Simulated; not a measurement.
## Single-point calculation, with input and output: GaN

GaN (Cm, 4 atoms in the cell), computed with DFT r2SCAN, scalar-relativistic, plane waves, PAW, no spin polarisation.

The structure derives from a Materials Project entry. It belongs to a series of runs on one base structure; here: mode 4 (139.9 1/cm) frozen in, largest displacement +0.225 A. Figures and captions count atoms from 1; the log counts them from 0 in places.

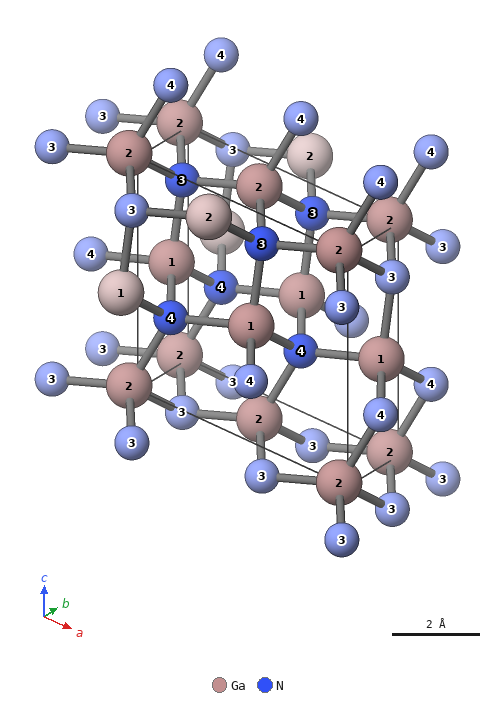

Fig. 1: The input geometry (ball-and-stick view of the cell 2 times as large as that of the calculation, set on its symmetry axes, seen slightly off an axis; neighbours outside the cell are drawn fainter; atoms are numbered from 1 in the order of the input). An atom can appear more than once, as a periodic image.

**Input file**
```yaml
crystal:
  lattice:
    - [0.0, -2.2535006075, -2.2535006075]
    - [-2.2535006075, 0.0, -2.2535006075]
    - [2.2535006075, 2.2535006075, -4.507001215]
  atoms:
    - { symbol: Ga, position: [0.5815228578, 0.4592386236, 0.4999998951] }
    - { symbol: Ga, position: [-0.0815228578, 0.0407613764, 1.049e-07] }
    - { symbol: "N", position: [0.3101184692, 0.4074407274, 0.8750000761] }
    - { symbol: "N", position: [0.9398815308, 0.8425592726, 0.3749999239] }
basis:
  ecutwfc: 500
kpoints:
  mp_grid: { grid: [12, 12, 10] }
hamiltonian:
  xc: r2scan
scf:
  occupations: { method: gaussian, width: 0.05 }
output:
  forces: true
  stress: true
  eigenvalues: true
  write_density: true
  write_potential: true
  elf: true
  volumetric_format: npy
```

Run as:
```bash
dft run input.yaml --threads 2 --pin off --max-ram 5120MiB --backend cpu --events-out ev --progress --plain --runs-dir out
```

**What the program printed**
```
Warning: crystal.symmetry: narrowed to the stabiliser of the k-point mesh — unitary ops 2 → 1; excluded 1 operation that carries a point of the 12×12×10 mesh (shift [0, 0, 0]) off the mesh (the run samples exactly the mesh kpoints.mp_grid names, as under crystal.symmetry.detect: false, and its converged state has the mesh's symmetry, not the crystal's; ε∞, the Born charges and the force constants of a linear response (`dielectric:` by the response, `phonons.method: dfpt`) are averaged over those of the crystal's operations that the state keeps within a tolerance, where `mesh_tensors`, `unaveraged_element` or `gamma_mean_max_change_ev_ang2` stands beside them; a row that `dielectric.field_direction` solves alone is averaged likewise, with nothing beside; a Γ-centred mesh of equal divisions is mapped onto itself by every operation and keeps the whole group, as does a half-shifted one under kpoints.further_shifts: images)
Engine: dft, x86_64-unknown-linux-gnu
Pseudopotentials: kind: paw
Pseudopotential: Ga, paw, valence charge 13, recommended cutoff 500 eV (meta_gga), Ga.paw
Pseudopotential: N, paw, valence charge 5, recommended cutoff 500 eV (meta_gga), N.paw
Functional definition: r2SCAN
  parameter k0 = 0.174
  parameter k1 = 0.065
  parameter a1 = 4.9479
  exchange = r2scan_x(k0 = k0, k1 = k1, a1 = a1)
  correlation = r2scan_c
Crystal: 4 atoms, lattice volume = 45.775 Å³
Basis set: ecut = 500 eV, 1141 PW (Γ), exchange–correlation on 96×96×180 points (64 copies of the dense FFT grid, shifted against one another)
Bands: 22, of which v1, the nominal top of the filled ones, is band 18 counted from 1 (17 counted from 0)
Symmetry: 1 space group operations
k-points: 724 of 1440 (time reversal used)
Non-local potential: Ga, projectors of the file, l = 0: 2, l = 1: 2, l = 2: 3, l = 3: 1
Non-local potential: N, projectors of the file, l = 0: 2, l = 1: 2, l = 2: 1
PAW form: soft (Blöchl's): semilocal exchange-correlation on the pseudo side does not see the compensation charge
PAW frozen core: Ga, regenerated for the run's functional (the file was generated under x = pbe(κ = 0.804, μ = 0.2195149727645171), c = pbe(β = 0.06672455060314922))
PAW frozen core: N, regenerated for the run's functional (the file was generated under x = pbe(κ = 0.804, μ = 0.2195149727645171), c = pbe(β = 0.06672455060314922))
PAW one-centre angular grid: Ga, 590 points (default); XC on 160 Gauss nodes
PAW one-centre angular grid: N, 302 points (default); XC on 160 Gauss nodes
Initial density: superposition of atomic densities (neutral atoms: chi_scale 0, normalization atom), corrected by the library's trained network
Initial wavefunctions: pseudopotential atomic-orbital guess
Functional: x = r2scan, c = r2scan; τ floored in thin density (d = 2e-4 eV/Å³)
SCF iter   1: F=—  HF=-8352.393131 eV  |F-HF|=—  |Δ(HF+E_count)|=         —  Δρ=1.23e-2  dr2=2.71e-2  dr2_τ=1.80e-1  ethr=1.77e-3  ⟨swp⟩=5.1  Hψ=65450  notcnv=0
preconditioner: auto → none  [insulator: Δε(μ)=1.873 eV  Ē_g=17.426 eV  σ=0.050 eV  W_gap=1.00  n_scr=16 (ndim 8)  ℏωp=32.9 eV  f_vac=0.000  D(μ)=0.00/eV (n_scr^D=0)  ε∞_Penn≈4.6]
SCF iter   2: F=—  HF=-8352.453872 eV  |F-HF|=—  |Δ(HF+E_count)|=   6.07e-2  Δρ=4.53e-3  dr2=5.80e-3  dr2_τ=2.03e-4  ethr=7.52e-5  ⟨swp⟩=2.0  Hψ=37649  notcnv=0
SCF iter   3: F=—  HF=-8352.453997 eV  |F-HF|=—  |Δ(HF+E_count)|=   1.25e-4  Δρ=3.13e-3  dr2=1.48e-3  dr2_τ=1.26e-4  ethr=1.61e-5  ⟨swp⟩=2.0  Hψ=30417  notcnv=0
SCF iter   4: F=—  HF=-8352.454136 eV  |F-HF|=—  |Δ(HF+E_count)|=   1.39e-4  Δρ=7.58e-4  dr2=2.13e-4  dr2_τ=6.43e-5  ethr=4.12e-6  ⟨swp⟩=3.0  Hψ=28960  notcnv=0
SCF iter   5: F=—  HF=-8352.454113 eV  |F-HF|=—  |Δ(HF+E_count)|=   2.31e-5  Δρ=1.49e-4  dr2=1.04e-5  dr2_τ=7.24e-7  ethr=5.92e-7  ⟨swp⟩=2.0  Hψ=26096  notcnv=0
SCF iter   6: F=—  HF=-8352.454111 eV  |F-HF|=—  |Δ(HF+E_count)|=   1.85e-6  Δρ=8.41e-5  dr2=3.70e-6  dr2_τ=4.09e-7  ethr=2.90e-8  ⟨swp⟩=2.0  Hψ=22155  notcnv=0
SCF iter   7: F=—  HF=-8352.454111 eV  |F-HF|=—  |Δ(HF+E_count)|=   5.37e-7  Δρ=5.00e-5  dr2=1.13e-6  dr2_τ=4.89e-8  ethr=1.03e-8  ⟨swp⟩=2.0  Hψ=19717  notcnv=0
SCF iter   8: F=-8352.454111 eV  HF=-8352.454111 eV  |F-HF|=1.33e-8  |Δ(HF+E_count)|=   2.00e-7  Δρ=7.23e-6  dr2=2.27e-8  dr2_τ=4.07e-10  ethr=2.78e-10  ⟨swp⟩=6.0  Hψ=102437  notcnv=0
the search or the solves at the SCF's close seem to have found levels that the self-consistency loop had missed (the run counts 1). By its estimate they hold under 1e-12 electrons; where the run keeps them, the occupations were computed again with them
SCF 1 converged in 8 iterations: F = -8352.454111 eV  dr2 = 2.27e-8
  greatest PAW one-centre occupation: 0.995 electrons in one spin orbital (limit 2), on the Ga atom at site 1 (counted from 0), in its partial waves of l = 2
```

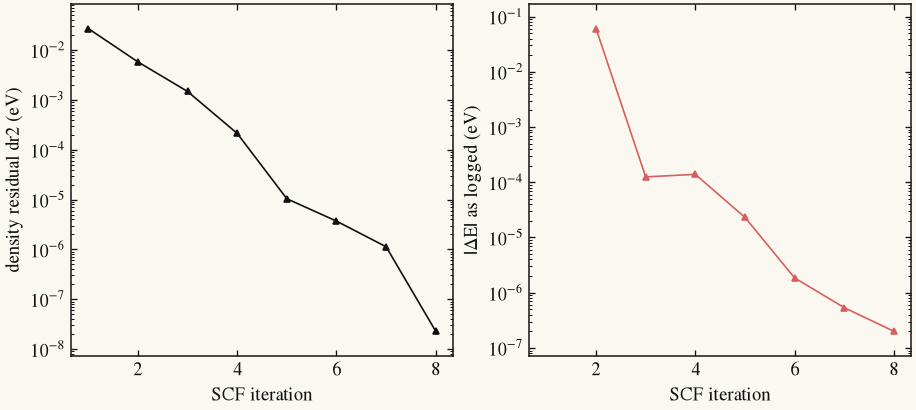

Fig. 2: Convergence of the self-consistent field: density residual dr2 and size of the energy change against the SCF iteration. The residual falls at every step.

```
SCF converged after 8 iterations
Free energy (F): -8352.454111 eV
Harris-Foulkes:  -8352.454111 eV  (|F-HF|=1.33e-8)
Internal energy: -8352.454111 eV  (E = F + TS)
E sigma→0 (E₀):  -8352.454111 eV
Fermi energy:    10.429928 eV
--- Per-component energies (eV) ---
  E_band       = -33.437824
  E_kinetic    = 492.899477
  E_local      = -3894.585757  (includes V_loc(G=0)·N_el)
  E_nonlocal   = 952.539473
  E_hartree    = 1795.434357
  E_xc         = -243.129054
  E_vxc        = -286.681660  (∫ρ·V_xc dr)
  E_paw        = -4274.248144  (= ΣΔE_a)
  E_vpaw       = -904.147509  (= ΣTr[D̂ρ^β])
  E_aug_tail   = -0.000051  (compensation charges beyond the density's cutoff)
  E_vtau       = 15.671370  (kinetic-family band-sum trace: ∫τ·v_τ [+ j·A + Jᵃ·Aᵃ] dr)
  E_ewald      = -3179.999143
  E_core_change = -1.365269  (= ΣΔE_core)
  E_smearing   = -0.000000  (= −TS)
  E_closure    = -0.000000  (closes the sum)
  Σ components = -8352.454111   (vs F -8352.454111, Δ=0.00e0)
--- Forces (eV/Å), atoms counted from 1 ---
  atom   1  Ga    -0.32442903     1.00254186     0.32442908
  atom   2  Ga     0.64913696    -0.80215003    -0.64913736
  atom   3  N     -0.06403789    -0.26760398     0.06403528
  atom   4  N     -0.26069246     0.06719301     0.26069024
  max |Σ_I F_I| component: 2.24e-5 eV/Å
--- Stress (GPa, compression-positive) ---
       -0.990338      -0.140358       0.072206
       -0.140357      -4.786008       0.140378
        0.072206       0.140378      -0.990297
  P = ⅓ Tr σ = -2.2555 GPa (-22.555 kbar)
--- Band table (eV; the first three rows and the last of 724) ---
  k-point 0: bands = ["-7.3347", "-6.3295", "-4.5826", "-4.5531", "-4.5418", "-4.4708", "-4.4517", "-4.2458", "-4.2442", "-4.2011", "-4.1973", "-3.1277", "2.3440", "8.4439", "8.4671", "9.2695", "9.3740", "9.4761", "11.3838", "14.5156", "18.0894", "20.0149"]
  k-point 1: bands = ["-7.3061", "-6.3464", "-4.5751", "-4.5504", "-4.5396", "-4.4711", "-4.4497", "-4.2493", "-4.2492", "-4.1987", "-4.1956", "-3.2154", "2.5196", "8.4617", "8.4814", "9.1045", "9.2581", "9.3503", "11.6882", "14.4948", "18.1287", "19.9868"]
  k-point 2: bands = ["-7.2232", "-6.3983", "-4.5526", "-4.5429", "-4.5331", "-4.4723", "-4.4420", "-4.2607", "-4.2572", "-4.1940", "-4.1919", "-3.4384", "3.0053", "8.3293", "8.5133", "8.5350", "9.1982", "9.2836", "12.2773", "14.4305", "18.2318", "19.6244"]
  k-point 723: bands = ["-6.2742", "-6.2476", "-4.4859", "-4.4493", "-4.3731", "-4.3533", "-4.2895", "-4.2594", "-4.1823", "-4.1676", "-3.0188", "-2.7800", "3.0749", "3.5290", "6.2229", "6.3695", "7.4733", "7.5014", "14.9255", "15.2931", "16.7609", "18.1766"]
```

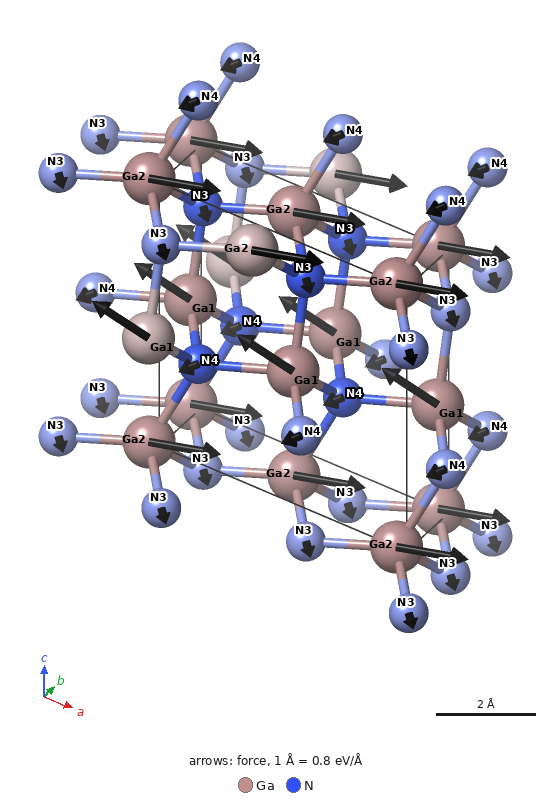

Fig. 3: Forces on the atoms as black arrows (ball-and-stick view of the cell 2 times as large as that of the calculation, set on its symmetry axes, seen slightly off an axis; neighbours outside the cell are drawn fainter; atoms are numbered from 1 in the order of the input). The largest act on Ga2 (1.22 eV/Å); Ga1 (1.10 eV/Å); N4 (0.37 eV/Å). The geometry is not a stationary point of this energy.

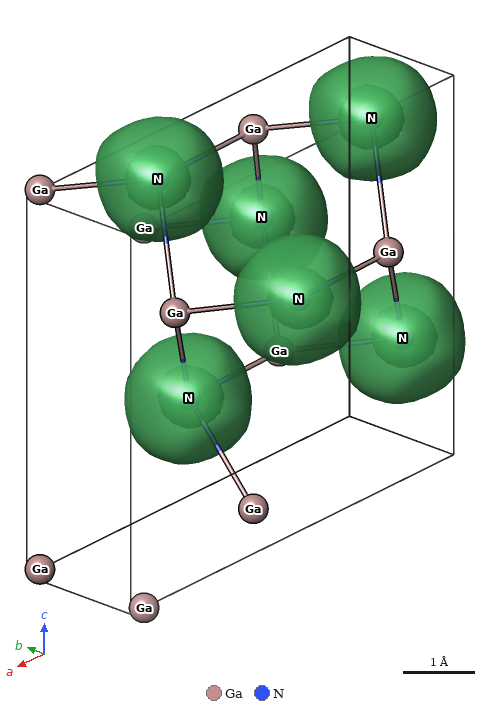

Fig. 4: Isosurface of the electron localisation function at 0.7 (green), seen at an oblique angle. Core shells and regions of very low density are left out. Sticks mark near contacts. The outline is the cell set on symmetry axes. Values along the shortest contacts: Ga–N (1.91 Å): the ELF is about 0.50 at the midpoint. Ga–N (1.97 Å): the ELF is about 0.45 at the midpoint. In a PAW calculation such maps are meaningful between the atoms, not at the nuclei.

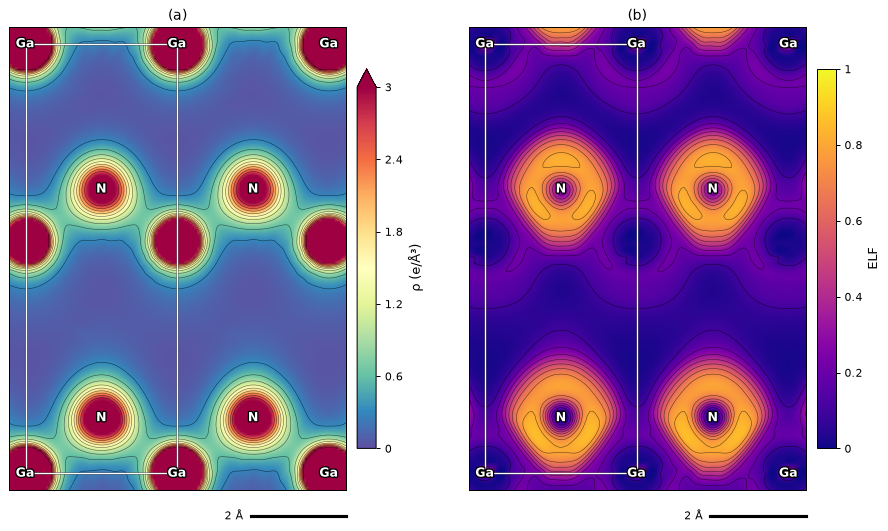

Fig. 5: (a) valence charge density (pseudo); (b) electron localisation function on the (101) plane of the conventional cell. The section cuts through Ga and N sites. Ga–N (1.97 Å): ρ is about 0.71 e/Å³ halfway; the ELF is about 0.45 at the midpoint. Away from the nuclei the density in this plane falls to 0.04 e/Å³ at its lowest.

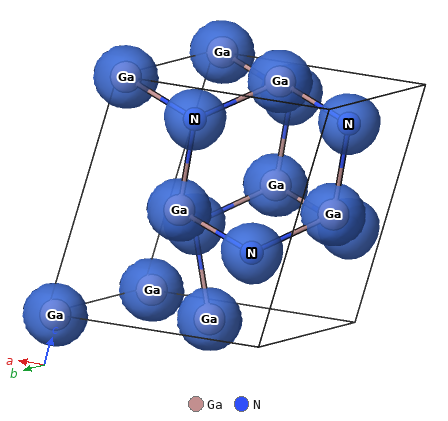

Fig. 6: Isosurface of the valence electron density at 1.5 e/Å³ (blue), seen at an oblique angle. Sticks mark near contacts. The outline is the cell set on symmetry axes. At this value the density breaks into separate islands; it holds about 60 % of the electrons treated as valence (semicore included). It is pinched off along the Ga–N (1.91 Å) and Ga–N (1.97 Å) contacts. On the grid the lowest density along these lines, outside the cores, is 0.79 e/Å³ (Ga–N, 1.91 Å) and 0.68 e/Å³ (Ga–N, 1.97 Å).

**Summary**

```csv
quantity,value
outcome,converged
space group (tolerance 0.01 Å),Cm (8)
electrons treated,36
free energy,−8352.4541 eV
Fermi energy,10.430 eV
gap on the k-point mesh,1.91 eV
pressure,−2.26 GPa
largest force (length of the vector),1.219 eV/Å
hardware,"2 threads of Oxide Virtual Turin-like (Zen 5), 32 GiB of memory available, shared host"
wall time,71 s (CPU time 2.3 min)
peak memory,1.2 GiB
```

**Notes**

Warnings of the run: the k-point mesh lowers the symmetry that the run can use.
